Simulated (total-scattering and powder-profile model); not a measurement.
# Peak widths in the powder pattern of SrAl₂: size and strain

SrAl₂, cubic, space group Fd3̄m (No. 227); a = 8.257 Å (computed by DFT). The lines were simulated for X-rays of 0.3542 Å with everything equal but the crystallites: large ones, ones of 20 nm and 5 nm, and ones with a microstrain of 0.4 %. The left panel shows the shape that the simulation gives one line, without its neighbours; the right one shows the widths of all lines.

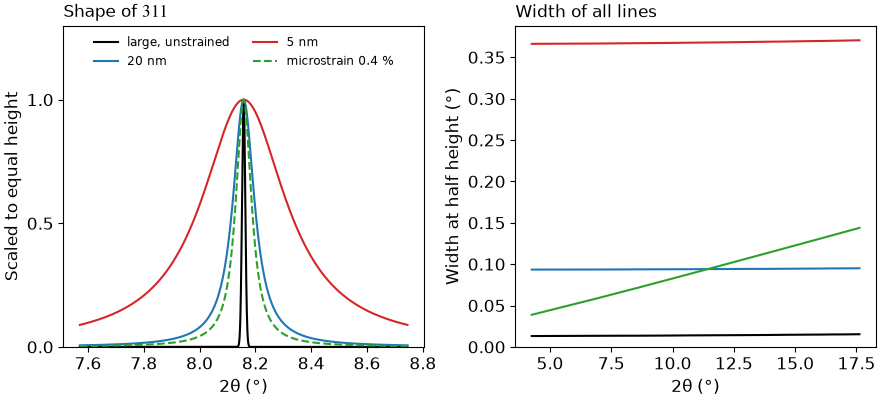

(311) at 8.2° is 0.013° wide for large, unstrained crystallites, which is the instrument's share, and 0.367° for crystallites of 5 nm. Scherrer's formula D = 0.9λ/(β cos θ), with the difference of 0.353° as β, gives 5.2 nm, close to the 5 nm put in. Microstrain, a spread of the lattice constants, broadens lines by 4ε tan θ and so acts most at high angles (0.039° to 0.144° wide over this range at 0.4 %), while the size broadens them by 1/cos θ, nearly evenly at low angles. That difference tells the two apart. Whether SrAl₂ takes this structure at room conditions isn't tested here.
